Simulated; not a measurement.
**Elastic-constant calculation, with input and output: BeNi**

- system: BeNi (Pm-3m, 2 atoms in the cell)
- method: DFT, PBEsol, PAW with the program's default frozen-core files, scalar-relativistic; elastic constants from stresses of strained cells, no spin polarisation

The structure derives from a Materials Project entry. It belongs to a series of runs on one base structure; here: at 30 GPa, PAW files. Figures and captions count atoms from 1; the log counts them from 0 in places.

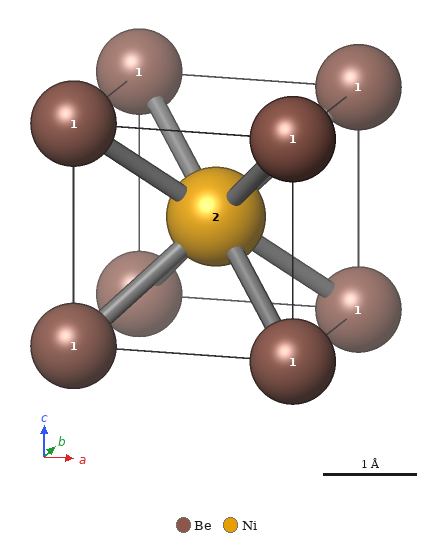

*The structure as given in the input (ball-and-stick view of the cell of the calculation, seen slightly off an axis; atoms are numbered from 1 in the order of the input).*

Near neighbours in the crystal (not all of them lie inside the picture): Be has 8 Ni at 2.15 Å; Ni has 8 Be at 2.15 Å.

The input:
```yaml
crystal:
  lattice:
    - [2.48356343932, 0.0, 0.0]
    - [0.0, 2.48356343932, 0.0]
    - [0.0, 0.0, 2.48356343932]
  atoms:
    - { symbol: Be, position: [0.0, 0.0, 0.0] }
    - { symbol: Ni, position: [0.5, 0.5, 0.5] }
kpoints:
  mp_grid: { grid: [18, 18, 18] }
scf:
  occupations: { method: fermi_dirac, width: 0.1 }
hamiltonian:
  xc: pbesol
  pseudopotentials: { kind: paw }
elastic:
  mode: relaxed_ion
  stencil: two_point
  amplitude: 0.008
```

Run on 1 thread of AMD EPYC (Zen 5), 16 GiB of memory available, shared host.

Command:
```bash
dft run input.yaml --threads 1 --pin off --max-ram 2560MiB --backend cpu --events-out ev --progress --plain --runs-dir out
```

The program's output:
```
Engine: dft, x86_64-unknown-linux-gnu
Pseudopotentials: kind: paw
Pseudopotential: Be, paw, valence charge 2, recommended cutoff 420 eV (normal), Be.paw
Pseudopotential: Ni, paw, valence charge 18, recommended cutoff 420 eV (normal), Ni.paw
Functional definition: PBEsol
  exchange = pbesol_x
  correlation = pbesol_c
Crystal: 2 atoms, lattice volume = 15.319 Å³
Basis set: ecut = 420 eV, 305 PW (Γ), exchange–correlation on 36×36×36 points (8 copies of the dense FFT grid, shifted against one another)
Bands: 14, of which v1, the nominal top of the filled ones, is band 10 counted from 1 (9 counted from 0)
Symmetry: 48 space group operations
Space group: Pm-3m (ITA 221), of the structure as read, at distance tolerance 2.5e-5 Å
k-points: 220 of 5832
Non-local potential: Be, projectors of the file, l = 0: 2, l = 1: 2, l = 2: 1
Non-local potential: Ni, projectors of the file, l = 0: 3, l = 1: 2, l = 2: 3, l = 3: 1
PAW form: soft (Blöchl's): semilocal exchange-correlation on the pseudo side does not see the compensation charge
PAW frozen core: Be, regenerated for the run's functional, and the local potential with it (the file was generated under x = pbe(κ = 0.804, μ = 0.2195149727645171), c = pbe(β = 0.06672455060314922))
PAW frozen core: Ni, regenerated for the run's functional, and the local potential with it (the file was generated under x = pbe(κ = 0.804, μ = 0.2195149727645171), c = pbe(β = 0.06672455060314922))
PAW one-centre angular grid: Be, 110 points (default); XC on 64 Gauss nodes
PAW one-centre angular grid: Ni, 590 points (default); XC on 64 Gauss nodes
Initial density: superposition of atomic densities (neutral atoms: chi_scale 0, normalization atom), corrected by the library's trained network
Initial wavefunctions: pseudopotential atomic-orbital guess
Functional: x = pbesol(κ = 0.804, μ = 0.12345679012345678), c = pbesol(β = 0.046)
SCF iter   1: F=—  HF=-5896.158749 eV  |F-HF|=—  |Δ(HF+E_count)|=         —  Δρ=1.70e-2  dr2=2.21e-2  ethr=1.77e-3  ⟨swp⟩=5.0  Hψ=16015  notcnv=0
preconditioner: auto → none  [metal: Δε(μ)=0.024 eV  Ē_g=11.765 eV  σ=0.100 eV  W_gap=0.06  n_scr=6 (ndim 8)  ℏωp=32.9 eV  f_vac=0.000  D(μ)=0.75/eV (n_scr^D=6)  sad-step TF]
SCF iter   2: F=—  HF=-5896.155118 eV  |F-HF|=—  |Δ(HF+E_count)|=   3.63e-3  Δρ=5.80e-3  dr2=2.53e-3  ethr=1.10e-4  ⟨swp⟩=1.9  Hψ=5321  notcnv=0  defer=6
SCF iter   3: F=—  HF=-5896.154729 eV  |F-HF|=—  |Δ(HF+E_count)|=   3.89e-4  Δρ=7.16e-4  dr2=2.77e-5  ethr=1.26e-5  ⟨swp⟩=2.0  Hψ=3984  notcnv=0  defer=6
SCF iter   4: F=—  HF=-5896.154687 eV  |F-HF|=—  |Δ(HF+E_count)|=   4.15e-5  Δρ=3.21e-5  dr2=1.86e-8  ethr=1.38e-7  ⟨swp⟩=2.2  Hψ=4755  notcnv=0  defer=6
SCF iter   5: F=—  HF=-5896.154685 eV  |F-HF|=—  |Δ(HF+E_count)|=   2.75e-6  Δρ=4.04e-6  dr2=8.94e-10  ethr=9.32e-11  ⟨swp⟩=2.1  Hψ=4902  notcnv=0  defer=6
SCF iter   6: F=—  HF=-5896.154685 eV  |F-HF|=—  |Δ(HF+E_count)|=  5.77e-10  Δρ=2.31e-7  dr2=3.59e-12  ethr=4.47e-12  ⟨swp⟩=2.2  Hψ=4627  notcnv=0  defer=6
SCF iter   7: F=-5896.154685 eV  HF=-5896.154685 eV  |F-HF|=9.09e-13  |Δ(HF+E_count)|=  1.82e-12  Δρ=1.64e-8  dr2=2.10e-14  ethr=1.00e-12  ⟨swp⟩=4.8  Hψ=11147  notcnv=0
the search or the solves at the SCF's close seem to have found levels that the self-consistency loop had missed (the run counts 1). By its estimate they hold under 1e-12 electrons; where the run keeps them, the occupations were computed again with them
SCF 1 converged in 7 iterations: F = -5896.154685 eV  dr2 = 2.10e-14
  greatest PAW one-centre occupation: 1.001 electrons in one spin orbital (limit 2), on the Ni atom at site 1 (counted from 0), in its partial waves of l = 1
Crystal: 2 atoms, lattice volume = 15.196 Å³
Basis set: ecut = 420 eV, 297 PW (Γ), exchange–correlation on 36×36×36 points (8 copies of the dense FFT grid, shifted against one another)
Symmetry: 16 space group operations
k-points: 550 of 5832
Initial density: handed on by an earlier stage of this run
Initial wavefunctions: those handed on with the density
iter 1 solved again at ethr=4.55e-6 eV; its pass at ethr=3.10e-3 eV (dr2=9.10e-4 eV) is discarded
SCF iter   1: F=—  HF=-5896.130613 eV  |F-HF|=—  |Δ(HF+E_count)|=         —  Δρ=2.81e-3  dr2=8.38e-4  ethr=4.55e-6  ⟨swp⟩=2.1  Hψ=48097  notcnv=0  defer=4
preconditioner: auto → none  [metal: Δε(μ)=0.004 eV  Ē_g=11.872 eV  σ=0.100 eV  W_gap=0.01  n_scr=6 (ndim 8)  ℏωp=33.0 eV  f_vac=0.000  D(μ)=0.75/eV (n_scr^D=6)]
SCF iter   2: F=—  HF=-5896.130492 eV  |F-HF|=—  |Δ(HF+E_count)|=   1.21e-4  Δρ=5.17e-4  dr2=2.42e-5  ethr=4.19e-6  ⟨swp⟩=1.0  Hψ=7720  notcnv=0  defer=4
SCF iter   3: F=—  HF=-5896.130453 eV  |F-HF|=—  |Δ(HF+E_count)|=   3.88e-5  Δρ=1.97e-4  dr2=3.09e-6  ethr=1.21e-7  ⟨swp⟩=2.5  Hψ=12224  notcnv=0  defer=4
SCF iter   4: F=—  HF=-5896.130450 eV  |F-HF|=—  |Δ(HF+E_count)|=   2.89e-6  Δρ=3.38e-5  dr2=4.81e-8  ethr=1.55e-8  ⟨swp⟩=1.9  Hψ=9741  notcnv=0  defer=4
SCF iter   5: F=—  HF=-5896.130453 eV  |F-HF|=—  |Δ(HF+E_count)|=   2.63e-6  Δρ=2.37e-6  dr2=3.25e-10  ethr=2.40e-10  ⟨swp⟩=1.3  Hψ=8329  notcnv=0  defer=4
SCF iter   6: F=—  HF=-5896.130453 eV  |F-HF|=—  |Δ(HF+E_count)|=  2.27e-11  Δρ=1.93e-7  dr2=1.76e-12  ethr=1.63e-12  ⟨swp⟩=2.4  Hψ=12405  notcnv=0  defer=4
SCF iter   7: F=—  HF=-5896.130453 eV  |F-HF|=—  |Δ(HF+E_count)|=    0.00e0  Δρ=5.06e-8  dr2=1.79e-13  ethr=1.00e-12  ⟨swp⟩=4.9  Hψ=27726  notcnv=0
SCF iter   8: F=-5896.130453 eV  HF=-5896.130453 eV  |F-HF|=1.82e-12  |Δ(HF+E_count)|=    0.00e0  Δρ=7.06e-9  dr2=3.46e-15  ethr=1.00e-12  ⟨swp⟩=4.0  Hψ=25361  notcnv=0
SCF 2 converged in 8 iterations: F = -5896.130453 eV  dr2 = 3.46e-15
Crystal: 2 atoms, lattice volume = 15.441 Å³
iter 1 solved again at ethr=8.32e-9 eV; its pass at ethr=3.10e-3 eV (dr2=1.66e-6 eV) is discarded
SCF iter   1: F=—  HF=-5896.176462 eV  |F-HF|=—  |Δ(HF+E_count)|=         —  Δρ=5.50e-4  dr2=1.62e-6  ethr=8.32e-9  ⟨swp⟩=2.2  Hψ=46355  notcnv=0  defer=3
preconditioner: auto → none  [metal: Δε(μ)=0.002 eV  Ē_g=11.732 eV  σ=0.100 eV  W_gap=0.01  n_scr=6 (ndim 8)  ℏωp=32.7 eV  f_vac=0.000  D(μ)=0.76/eV (n_scr^D=6)]
SCF iter   2: F=—  HF=-5896.176436 eV  |F-HF|=—  |Δ(HF+E_count)|=   2.60e-5  Δρ=2.70e-4  dr2=2.87e-7  ethr=8.09e-9  ⟨swp⟩=1.0  Hψ=7689  notcnv=0  defer=3
SCF iter   3: F=—  HF=-5896.176435 eV  |F-HF|=—  |Δ(HF+E_count)|=   9.04e-7  Δρ=3.88e-5  dr2=8.98e-9  ethr=1.44e-9  ⟨swp⟩=1.0  Hψ=7689  notcnv=0  defer=3
SCF iter   4: F=—  HF=-5896.176435 eV  |F-HF|=—  |Δ(HF+E_count)|=   1.83e-8  Δρ=4.06e-6  dr2=3.32e-10  ethr=4.49e-11  ⟨swp⟩=2.5  Hψ=11501  notcnv=0  defer=3
SCF iter   5: F=—  HF=-5896.176435 eV  |F-HF|=—  |Δ(HF+E_count)|=  2.20e-10  Δρ=1.68e-7  dr2=6.97e-13  ethr=1.66e-12  ⟨swp⟩=2.5  Hψ=11905  notcnv=0  defer=3
SCF iter   6: F=-5896.176435 eV  HF=-5896.176435 eV  |F-HF|=1.82e-12  |Δ(HF+E_count)|=  1.82e-12  Δρ=2.10e-8  dr2=2.34e-14  ethr=1.00e-12  ⟨swp⟩=4.6  Hψ=27362  notcnv=0
SCF 3 converged in 6 iterations: F = -5896.176435 eV  dr2 = 2.34e-14
Symmetry: 8 space group operations
k-points: 910 of 5832
iter 1 solved again at ethr=1.10e-7 eV; its pass at ethr=3.10e-3 eV (dr2=2.20e-5 eV) is discarded
SCF iter   1: F=—  HF=-5896.154048 eV  |F-HF|=—  |Δ(HF+E_count)|=         —  Δρ=7.22e-4  dr2=2.64e-5  ethr=1.10e-7  ⟨swp⟩=2.9  Hψ=84455  notcnv=0  defer=7
preconditioner: auto → none  [metal: Δε(μ)=0.022 eV  Ē_g=11.804 eV  σ=0.100 eV  W_gap=0.05  n_scr=6 (ndim 8)  ℏωp=32.9 eV  f_vac=0.000  D(μ)=0.76/eV (n_scr^D=6)]
SCF iter   2: F=—  HF=-5896.154016 eV  |F-HF|=—  |Δ(HF+E_count)|=   3.18e-5  Δρ=3.39e-4  dr2=5.40e-6  ethr=1.10e-7  ⟨swp⟩=1.0  Hψ=12726  notcnv=0  defer=7
SCF iter   3: F=—  HF=-5896.154011 eV  |F-HF|=—  |Δ(HF+E_count)|=   5.03e-6  Δρ=1.79e-5  dr2=1.01e-8  ethr=2.70e-8  ⟨swp⟩=1.0  Hψ=12750  notcnv=0  defer=7
SCF iter   4: F=—  HF=-5896.154014 eV  |F-HF|=—  |Δ(HF+E_count)|=   2.31e-6  Δρ=4.67e-6  dr2=9.94e-10  ethr=5.05e-11  ⟨swp⟩=2.0  Hψ=21851  notcnv=0  defer=7
SCF iter   5: F=—  HF=-5896.154014 eV  |F-HF|=—  |Δ(HF+E_count)|=  1.38e-10  Δρ=7.66e-7  dr2=8.25e-12  ethr=4.97e-12  ⟨swp⟩=2.5  Hψ=17930  notcnv=0  defer=7
SCF iter   6: F=—  HF=-5896.154014 eV  |F-HF|=—  |Δ(HF+E_count)|=  3.64e-12  Δρ=1.03e-7  dr2=2.60e-13  ethr=4.13e-14 (applied; sched 1.00e-12)  ⟨swp⟩=2.3  Hψ=21250  notcnv=0  defer=14
SCF iter   7: F=-5896.154014 eV  HF=-5896.154014 eV  |F-HF|=1.82e-12  |Δ(HF+E_count)|=  1.82e-12  Δρ=8.52e-9  dr2=2.68e-15  ethr=1.00e-12  ⟨swp⟩=4.0  Hψ=42811  notcnv=0
SCF 4 converged in 7 iterations: F = -5896.154014 eV  dr2 = 2.68e-15
iter 1 solved again at ethr=3.40e-9 eV; its pass at ethr=3.10e-3 eV (dr2=6.79e-7 eV) is discarded
SCF iter   1: F=—  HF=-5896.154042 eV  |F-HF|=—  |Δ(HF+E_count)|=         —  Δρ=4.40e-4  dr2=6.73e-7  ethr=3.40e-9  ⟨swp⟩=2.0  Hψ=74582  notcnv=0  defer=7
SCF iter   2: F=—  HF=-5896.154014 eV  |F-HF|=—  |Δ(HF+E_count)|=   2.80e-5  Δρ=2.20e-4  dr2=1.57e-7  ethr=3.37e-9  ⟨swp⟩=1.0  Hψ=12726  notcnv=0  defer=7
SCF iter   3: F=—  HF=-5896.154014 eV  |F-HF|=—  |Δ(HF+E_count)|=   2.40e-7  Δρ=1.43e-5  dr2=7.83e-9  ethr=7.83e-10  ⟨swp⟩=1.0  Hψ=12726  notcnv=0  defer=7
SCF iter   4: F=—  HF=-5896.154014 eV  |F-HF|=—  |Δ(HF+E_count)|=   1.79e-9  Δρ=5.08e-7  dr2=3.22e-11  ethr=3.92e-11  ⟨swp⟩=2.5  Hψ=17831  notcnv=0  defer=7
SCF iter   5: F=—  HF=-5896.154014 eV  |F-HF|=—  |Δ(HF+E_count)|=  1.27e-11  Δρ=1.76e-7  dr2=3.16e-12  ethr=1.61e-13 (applied; sched 1.00e-12)  ⟨swp⟩=1.8  Hψ=16363  notcnv=0  defer=13
SCF iter   6: F=-5896.154014 eV  HF=-5896.154014 eV  |F-HF|=1.82e-12  |Δ(HF+E_count)|=    0.00e0  Δρ=2.45e-8  dr2=7.30e-14  ethr=1.00e-12  ⟨swp⟩=3.3  Hψ=49249  notcnv=0
SCF 5 converged in 6 iterations: F = -5896.154014 eV  dr2 = 7.30e-14
SCF converged after 7 iterations
Free energy (F): -5896.154685 eV
Harris-Foulkes:  -5896.154685 eV  (|F-HF|=9.09e-13)
Internal energy: -5896.130105 eV  (E = F + TS)
E sigma→0 (E₀):  -5896.142395 eV
Entropy (-TS):   -0.024580 eV (-12.290 meV/atom)
Fermi energy:    17.630210 eV
--- Per-component energies (eV) ---
  E_band       = -283.995802
  E_kinetic    = 311.413432
  E_local      = -3868.705103  (includes V_loc(G=0)·N_el)
  E_nonlocal   = 639.115027
  E_hartree    = 1645.825599
  E_xc         = -107.677593
  E_vxc        = -134.827674  (∫ρ·V_xc dr)
  E_paw        = -1651.026593  (= ΣΔE_a)
  E_vpaw       = -522.643207  (= ΣTr[D̂ρ^β])
  E_aug_tail   = 0.000514  (compensation charges beyond the density's cutoff)
  E_ewald      = -2865.282208
  E_core_change = 0.206820  (= ΣΔE_core)
  E_smearing   = -0.024580  (= −TS)
  E_closure    = -0.000000  (closes the sum)
  Σ components = -5896.154685   (vs F -5896.154685, Δ=0.00e0)
--- Forces (eV/Å), atoms counted from 1 ---
  atom   1  Be    -0.00000000     0.00000000     0.00000000
  atom   2  Ni     0.00000000    -0.00000000    -0.00000000
  max |Σ_I F_I| component: 4.89e-29 eV/Å
--- Stress (GPa, compression-positive) ---
       30.006203      -0.000000       0.000000
        0.000000      30.006203       0.000000
        0.000000       0.000000      30.006203
  P = ⅓ Tr σ = 30.0062 GPa (300.062 kbar)
--- Band table (eV; the first three rows and the last of 220) ---
  k-point 0: bands = ["-86.0035", "-46.4910", "-46.4910", "-46.4910", "6.2360", "13.2722", "13.2722", "16.0959", "16.0959", "16.0959", "25.0462", "25.0462", "25.0462", "32.8897"]
  k-point 1: bands = ["-86.0031", "-46.4949", "-46.4907", "-46.4907", "6.3038", "13.2820", "13.2872", "16.0492", "16.0492", "16.0991", "24.6253", "25.1602", "25.1602", "32.8969"]
  k-point 2: bands = ["-86.0020", "-46.5060", "-46.4897", "-46.4897", "6.5050", "13.3064", "13.3306", "15.9186", "15.9186", "16.1081", "23.6032", "25.4916", "25.4916", "32.9185"]
  k-point 219: bands = ["-85.9671", "-46.5913", "-46.5913", "-46.5913", "12.0833", "12.0833", "12.0833", "16.8472", "16.8472", "23.6949", "23.6949", "23.6949", "24.3562", "24.3562"]
--- Elastic constants: 2 strain directions × 2 members + reference (group order 48) ---
  dense FFT box of the reference and of every strained cell: 18×18×18
  strains applied: 11, 23; error gains: componentwise 1.00 (the most a stress slope's error grows in a printed constant), spectral 1.73 (1 for all six strains in a standard setting)
  C = ∂σ_k/∂η_j (tension-positive GPa; Voigt order 11 22 33 23 13 12):
       405.912    271.017    271.017     -0.000     -0.000     -0.000
       271.017    405.912    271.017     -0.000     -0.000     -0.000
       271.017    271.017    405.912     -0.000     -0.000     -0.000
         0.000     -0.000      0.000    204.142     -0.000      0.000
        -0.000     -0.000      0.000     -0.000    204.142      0.000
         0.000      0.000      0.000      0.000      0.000    204.142
  reference stress σ⁰ (GPa):    -30.006    -30.006    -30.006     -0.000     -0.000      0.000
  C* (energy form; C + prestress term) asymmetry max|C*_kj − C*_jk| = 5.684e-14 GPa — a small one proves nothing (zero by symmetry where the batch's group is 432, −43m or m−3m); a large one is finite-difference/SCF noise where every solve meets its electron count
  moduli (Voigt/Reuss/Hill, GPa): K = 315.98/315.98/315.98   G = 149.46/112.74/131.10   E = 345.52   ν = 0.318
  mechanically stable: yes (min eigenvalue of sym C = 134.89 GPa)
  strain η (Voigt 11):  stress-route row diagonal C_11 = 405.91 GPa, energy-path curvature d²(F+E_count+ΔE)/dδ²/Ω₀ = 405.32 GPa
         δ    σ_11 (GPa)             F (eV)   n_scf  n_hpsi   n_pw
    -8.000e-3     -33.4136       -5896.1304530       8  160281    308   relax 0 steps, max|allowed force component| 9.32e-30 eV/Å
     8.000e-3     -26.9190       -5896.1764348       6  121185    312   relax 0 steps, max|allowed force component| 9.42e-30 eV/Å
  strain η (Voigt 23):  stress-route row diagonal C_44 = 204.14 GPa, energy-path curvature d²(F+E_count+ΔE)/dδ²/Ω₀ = 219.36 GPa
         δ    σ_23 (GPa)             F (eV)   n_scf  n_hpsi   n_pw
    -8.000e-3      -1.6331       -5896.1540137       7  228117    310   relax 0 steps, max|allowed force component| 6.11e-30 eV/Å
     8.000e-3       1.6331       -5896.1540137       6  197849    310   relax 0 steps, max|allowed force component| 6.41e-30 eV/Å
```

File elastic.tsv:
```
# convention: tension-positive GPa; Voigt order 11 22 33 23 13 12; engineering shear strains; stresses and constants hold the Pulay correction, whose part of sigma0, of c and of each member's stress the lines and columns named pulay_correction_..._gpa give (of
# sigma0_gpa = -3.0006203338e1 -3.0006203338e1 -3.0006203338e1 -0.0000000000e0 -0.0000000000e0 9.2644447322e-17
# pulay_correction_sigma0_gpa = -5.8288485622e-2 -5.8288485622e-2 -5.8288485622e-2 -0.0000000000e0 -0.0000000000e0 -9.0473093088e-20
# c_energy_asymmetry_gpa = 5.6843418861e-14
# group_order = 48
# error_gain_componentwise = 1.0000000000e0	error_gain_spectral = 1.7320508076e0
# k_voigt_gpa = 3.1598197367e2	k_reuss_gpa = 3.1598197367e2	k_hill_gpa = 3.1598197367e2
# g_voigt_gpa = 1.4946391399e2	g_reuss_gpa = 1.1274341947e2	g_hill_gpa = 1.3110366673e2
# youngs_gpa = 3.4552402647e2	poisson = 3.1775119297e-1
# min_eigenvalue_gpa = 1.3489445780e2	stable = true
# k	c_k1_gpa	c_k2_gpa	c_k3_gpa	c_k4_gpa	c_k5_gpa	c_k6_gpa	c_energy_k1_gpa	c_energy_k2_gpa	c_energy_k3_gpa	c_energy_k4_gpa	c_energy_k5_gpa	c_energy_k6_gpa	pulay_correction_c_k1_gpa	pulay_correction_c_k2_gpa	pulay_correction_c_k3_gpa	pulay_correction_c_k4_gpa	pu
```

Key numbers:

- outcome: converged
- space group (tolerance 0.01 Å): Pm-3m (221)
- electrons treated: 20
- free energy: −5896.1547 eV
- Fermi energy: 17.630 eV
- pressure: 30.01 GPa
- largest force (length of the vector): under 0.001 eV/Å
- wall time: 14 s
- peak memory: 0.56 GiB

The run has no spin polarisation, so a magnetic state may lie lower. The cell is under a pressure of 30 GPa at this level, so it is not at its equilibrium volume.
